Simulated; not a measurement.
# Bands of PbO along high-symmetry lines

Litharge (PbO) in the tetragonal space group P4/nmm, with a = 3.990 Å and c = 5.010 Å. The plot shows bands taken from an LDA calculation by the program (a plane-wave cutoff of 1143 eV and 8 × 8 × 6 k-points). Dots are the computed points. Zero is the top of the valence band.

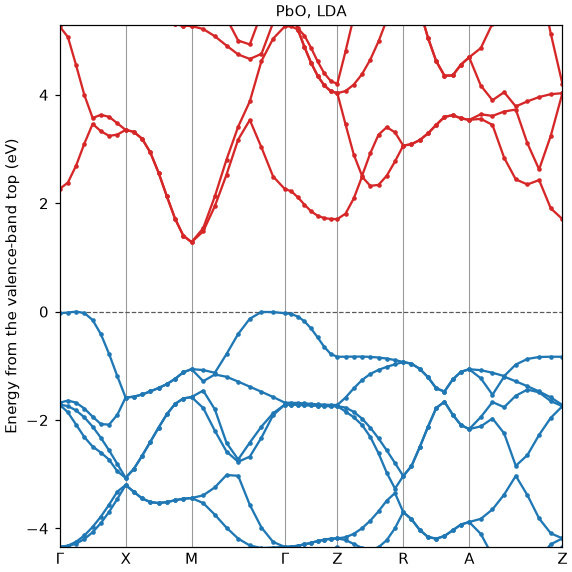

**Where on the path does the valence band peak?** Between Γ and X (about 25 % of the way from Γ). Another maximum, between Γ and M (about 25 % of the way from Γ), lies only 6 meV lower.

**Where does the lowest empty state lie?** At M.

**Is the gap on this path direct, and how large is it?** Indirect, 1.28 eV; the smallest vertical gap is 2.15 eV.

LDA as a rule gives too small a gap, so the measured one is probably larger. The run leaves out spin–orbit coupling, which for Pb splits and shifts bands noticeably.

Wall times of the underlying runs (LDA, PbO, 4 atoms, k-mesh 8×8×6, cutoff 1142.9 eV), all on 4 threads of Arm Neoverse V2, shared host:

| run | dense mesh | wall time |
| --- | --- | --- |
| SCF | – | 5.5 s |
| SCF, dense-mesh levels and bands, from a saved state | 12×12×10 | 19 s |
